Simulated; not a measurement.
## Field-gradient calculation of BN

The run: field-gradient calculation of BN (R3m, 2 atoms in the cell). Method and program: DFT PBE+D3(BJ), scalar-relativistic, plane waves, PAW, no spin polarisation.

The structure derives from a Materials Project entry. Figures and captions count atoms from 1; the log counts them from 0 in places.

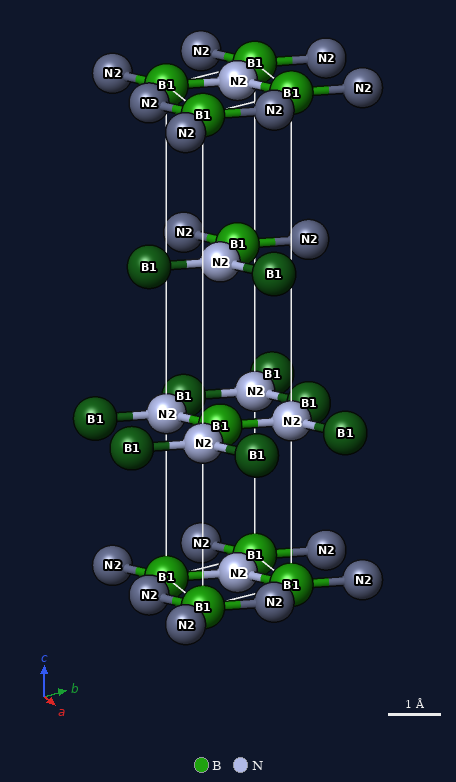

The structure as given in the input (ball-and-stick view of the cell 3 times as large as that of the calculation, set on its symmetry axes, seen slightly off an axis; neighbours outside the cell are drawn fainter; atoms are numbered from 1 in the order of the input). Near neighbours in the crystal (not all of them lie inside the picture): B has 3 N at 1.45 Å; N has 3 B at 1.45 Å.

### The input
```yaml
crystal:
  lattice:
    - [1.2530563127, 0.7234523994, 3.2939250761]
    - [-1.2530563127, 0.7234523994, 3.2939250761]
    - [0.0, -1.4469047989, 3.2939250761]
  atoms:
    - { symbol: B, position: [0.9996973416, 0.9996973416, 0.9996973416] }
    - { symbol: "N", position: [0.3327356584, 0.3327356584, 0.3327356584] }
basis:
  ecutwfc: 420
kpoints:
  mp_grid: { grid: [12, 12, 12] }
hamiltonian:
  xc: pbe
  dispersion: d3bj
scf:
  occupations: { method: fixed }
output:
  forces: true
  stress: true
  eigenvalues: true
  efg: {}
  polarization: {}
checkpoint:
  read: start.run
  write: ck
  compress: false
  write_wavefunctions: false
  write_every: 100000
```

Machine: 1 thread of AMD EPYC (Zen 5), 128 GiB of memory available, shared host.

Launched with:
```bash
dft run input.yaml --threads 1 --pin off --max-ram 2560MiB --backend cpu --events-out ev --progress --plain --runs-dir out
```

### Output
```
Warning: checkpoint.read: basis.fft_grid_basis: the saved state records [[1, -1, 0], [0, 1, 0], [0, -1, 1]]; without it this run's FFT boxes would lie on [[1, 0, -1], [0, 1, -1], [0, 0, 1]]; this run lays them on the saved basis, on which the saved density and orbitals are stored
Engine: dft, x86_64-unknown-linux-gnu
Pseudopotentials: kind: paw
Pseudopotential: B, paw, valence charge 3, recommended cutoff 420 eV (normal), B.paw
Pseudopotential: N, paw, valence charge 5, recommended cutoff 420 eV (normal), N.paw
Functional definition: PBE
  parameter kappa = 0.804
  parameter beta = 0.06672455060314922
  exchange = pbe_x(kappa = kappa, mu = beta*pi^2/3)
  correlation = pbe_c(beta = beta)
Crystal: 2 atoms, lattice volume = 17.916 Å³
Basis set: ecut = 420 eV, 347 PW (Γ), FFT grids on a1−a2, a2, −a2+a3, exchange–correlation on 36×50×36 points (8 copies of the dense FFT grid, shifted against one another)
Bands: 8, of which v1, the nominal top of the filled ones, is band 4 counted from 1 (3 counted from 0)
Symmetry: 6 space group operations
Space group: R3m (ITA 160), of the structure as read, at distance tolerance 2.6e-5 Å
k-points: 189 of 1728 (time reversal used)
Non-local potential: B, projectors of the file, l = 0: 2, l = 1: 2, l = 2: 1
Non-local potential: N, projectors of the file, l = 0: 2, l = 1: 2, l = 2: 1
PAW form: soft (Blöchl's): semilocal exchange-correlation on the pseudo side does not see the compensation charge
PAW one-centre angular grid: B, 110 points (default); XC on 64 Gauss nodes
PAW one-centre angular grid: N, 110 points (default); XC on 64 Gauss nodes
Initial density: read from a saved state, or passed on in memory by an earlier SCF of this step, an earlier step, the calling program or the single point that the run made first
Initial wavefunctions: pseudopotential atomic-orbital guess
Functional: x = pbe(κ = 0.804, μ = 0.2195149727645171), c = pbe(β = 0.06672455060314922)
iter 1 solved again at ethr=5.75e-8 eV; its pass at ethr=3.10e-3 eV (dr2=4.60e-6 eV) is discarded
SCF iter   1: F=—  HF=-542.686870 eV  |F-HF|=—  |Δ(HF+E_count)|=         —  Δρ=2.67e-7  dr2=1.26e-11  ethr=5.75e-8  ⟨swp⟩=3.3  Hψ=13111  notcnv=0  defer=338
eigensolver tolerance schedule: the retry pair's looser diagonalisation over-reported the residual by 365058.76 of it (diagonalisation noise at an unbounded share of the residual, at the tolerance the schedule requests for it); recorded, not acted on — ethr = c·dr2/N_el stays at c = 1.0e-1
preconditioner: auto → none  [insulator: Δε(μ)=4.237 eV  Ē_g=18.622 eV  n_scr=2 (ndim 8)  ℏωp=24.8 eV  f_vac=0.000  ε∞_Penn≈2.8]
SCF iter   2: F=-542.686870 eV  HF=-542.686870 eV  |F-HF|=1.07e-11  |Δ(HF+E_count)|=  6.23e-10  Δρ=2.94e-7  dr2=1.36e-11  ethr=1.00e-12  ⟨swp⟩=6.4  Hψ=7546  notcnv=0
SCF 1 converged in 2 iterations: F = -542.686870 eV  dr2 = 1.36e-11
  greatest PAW one-centre occupation: 0.797 electrons in one spin orbital (limit 2), on the N atom at site 1 (counted from 0), in its partial waves of l = 0
NSCF: frozen V_eff on 191 k-points
SCF converged after 2 iterations
Free energy (F): -542.686870 eV
Harris-Foulkes:  -542.686870 eV  (|F-HF|=1.07e-11)
Internal energy: -542.686870 eV  (E = F + TS)
E sigma→0 (E₀):  -542.686870 eV
Fermi energy:    4.783656 eV
--- Per-component energies (eV) ---
  E_band       = -18.421073
  E_kinetic    = 183.324676
  E_local      = -342.156422  (includes V_loc(G=0)·N_el)
  E_nonlocal   = 57.801867
  E_hartree    = 109.910576
  E_xc         = -92.194048
  E_vxc        = -114.384022  (∫ρ·V_xc dr)
  E_paw        = -206.805281  (= ΣΔE_a)
  E_vpaw       = -22.828354  (= ΣTr[D̂ρ^β])
  E_aug_tail   = 0.000100  (compensation charges beyond the density's cutoff)
  E_ewald      = -252.283608
  E_disp       = -0.284730  (pairwise vdW)
  E_smearing   = -0.000000  (= −TS)
  E_closure    = -0.000000  (closes the sum)
  Σ components = -542.686870   (vs F -542.686870, Δ=0.00e0)
--- Forces (eV/Å), atoms counted from 1 ---
  atom   1  B      0.00000000    -0.00000000     0.00015404
  atom   2  N      0.00000000     0.00000000    -0.00015400
  max |Σ_I F_I| component: 3.47e-8 eV/Å
--- Stress (GPa, compression-positive) ---
       -0.001148      -0.000000       0.000000
        0.000000      -0.001148       0.000000
        0.000000       0.000000      -0.009301
  P = ⅓ Tr σ = -0.0039 GPa (-0.039 kbar)
--- PAW observables at the nuclei: V_zz in 10²¹ V/m², potentials from the cell's mean, atoms counted from 1 ---
  atom   1  B  V_zz =    +2.793770   η = 0.0000   by run symmetry: allowed
            electrostatic potential = -322.332517 V   contact ρ = none
  atom   2  N  V_zz =    -0.296949   η = 0.0000   by run symmetry: allowed
            electrostatic potential = -512.190573 V   contact ρ = none
--- Band table (eV; the first three rows and the last of 189) ---
  k-point 0: bands = ["-12.9800", "0.7720", "3.5050", "3.5050", "10.1033", "16.4683", "16.4683", "17.9109"]
  k-point 1: bands = ["-12.8420", "0.9164", "2.9375", "3.2498", "10.3896", "16.3977", "17.0561", "17.4387"]
  k-point 2: bands = ["-12.4360", "1.3219", "1.5366", "2.6272", "11.1344", "16.1038", "16.3435", "18.6542"]
  k-point 188: bands = ["-12.6696", "-1.4184", "3.4833", "3.4833", "15.1511", "16.3830", "16.3830", "17.0771"]
--- Formal polarisation (Berry phase): one branch of a lattice of values; only differences between neighbouring runs are physical ---
  axis  mesh            electronic          ionic      p = total  spread (rad)  least overlap  resolved gap  δp at fixed H ≤   (phases in cycles; p mod 1; gap in eV; gap and δp judge the states as solved, not the mesh's step, its correction or the SCF's stop)
  b1    12×12×12       -0.66158349     4.66277032     4.00118683      0.543940         0.9234        4.6928           1.2e-6
  b2    12×12×12       -0.66158349     4.66277032     4.00118683      0.543940         0.9234        4.6928           1.2e-6
  b3    12×12×12       -0.66158349     4.66277032     4.00118683      0.543940         0.9234        4.6928           1.2e-6
  quantum along a1:   0.20080751 e/Å² =   321.729094 µC/cm²
  quantum along a2:   0.20080751 e/Å² =   321.729094 µC/cm²
  quantum along a3:   0.20080751 e/Å² =   321.729094 µC/cm²
  P = (  0.00000000,  -0.00000000,   2.20687779) e/Å² = (    0.000000,    -0.000000,  3535.808035) µC/cm²  (mod the quanta)
```

### Key numbers

```csv
quantity,value
outcome,converged
space group (tolerance 0.01 Å),R3m (160)
electrons treated,8
free energy,−542.6869 eV
Fermi energy,4.784 eV
gap on the k-point mesh,4.24 eV
pressure,0.00 GPa
field gradient V_zz (10²¹ V/m²),"B 2.79, N −0.30"
largest force (length of the vector),under 0.001 eV/Å
wall time,3.8 s
peak memory,0.38 GiB
```
